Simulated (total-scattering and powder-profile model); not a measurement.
# Reading crystallite size from peak widths: NaVGe₂O₆

NaVGe₂O₆, monoclinic, space group C2/c (No. 15); a = 9.960 Å, b = 8.853 Å, c = 5.486 Å and β = 106.4°. The lines were simulated for Cu Kα₁ radiation with everything equal but the crystallites: large ones, ones of 30 nm and 12 nm, and ones with a microstrain of 0.2 %. The left panel shows the shape that the simulation gives one line, without its neighbours; the right one shows the widths of all lines.

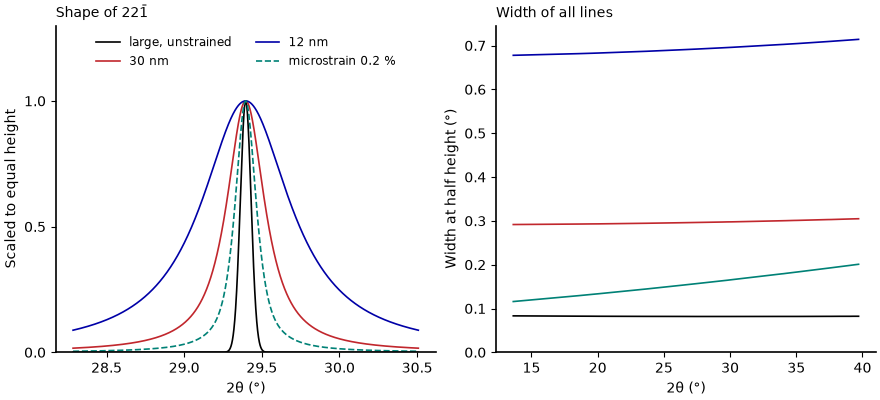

(221̄) at 29.4° is 0.082° wide for large, unstrained crystallites, which is the instrument's share, and 0.695° for crystallites of 12 nm. Scherrer's formula D = 0.9λ/(β cos θ), with the difference of 0.613° as β, gives 13.4 nm against the 12 nm put in; the two widths don't simply add, since the instrument's part is Gaussian and that of the size Lorentzian. Microstrain, a spread of the lattice constants, broadens lines by 4ε tan θ and so acts most at high angles (0.116° to 0.201° wide over this range at 0.2 %), while the size broadens them by 1/cos θ, nearly evenly at low angles. That difference tells the two apart.
